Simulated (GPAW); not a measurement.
# KI: electron bands

KI in the cubic space group Pm3̄m, a = 4.291 Å. The plot shows bands computed with LDA in GPAW (a plane-wave cutoff of 450 eV). Dots are the computed points. Zero is the top of the valence band.

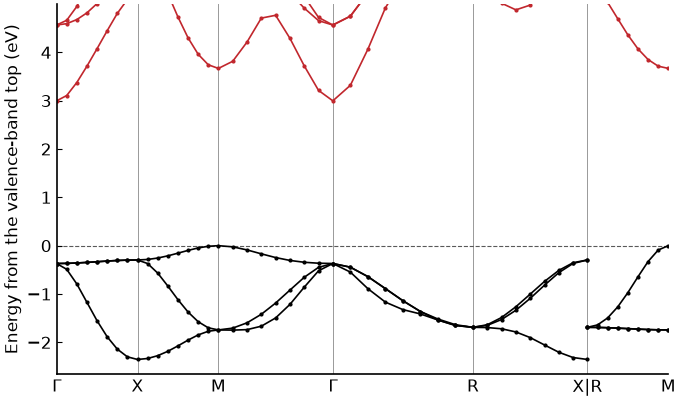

Along this path the valence-band top lies at M and the conduction-band bottom at Γ. That makes an indirect gap of 3.00 eV. Vertical transitions start at 3.37 eV, at Γ. The uppermost set of filled bands, three in number, spans 2.4 eV on these lines. LDA as a rule gives too small a gap, so the measured one is probably larger. The run leaves out spin–orbit coupling, which for I splits and shifts bands noticeably. KI normally takes another structure (Fm3̄m).

Measured cost of this study's runs, whether or not they are used above (GPAW, LDA, KI, 2 atoms, cutoff 450 eV), all on 4 MPI ranks of Arm Neoverse V1, shared host:

| run | k-mesh | wall time |
| --- | --- | --- |
| SCF | 6×6×6 | 5.9 s |
| bands | – | 8.8 s |

Each time is that of one step. Some steps read the files of earlier runs, which need not all be listed here.
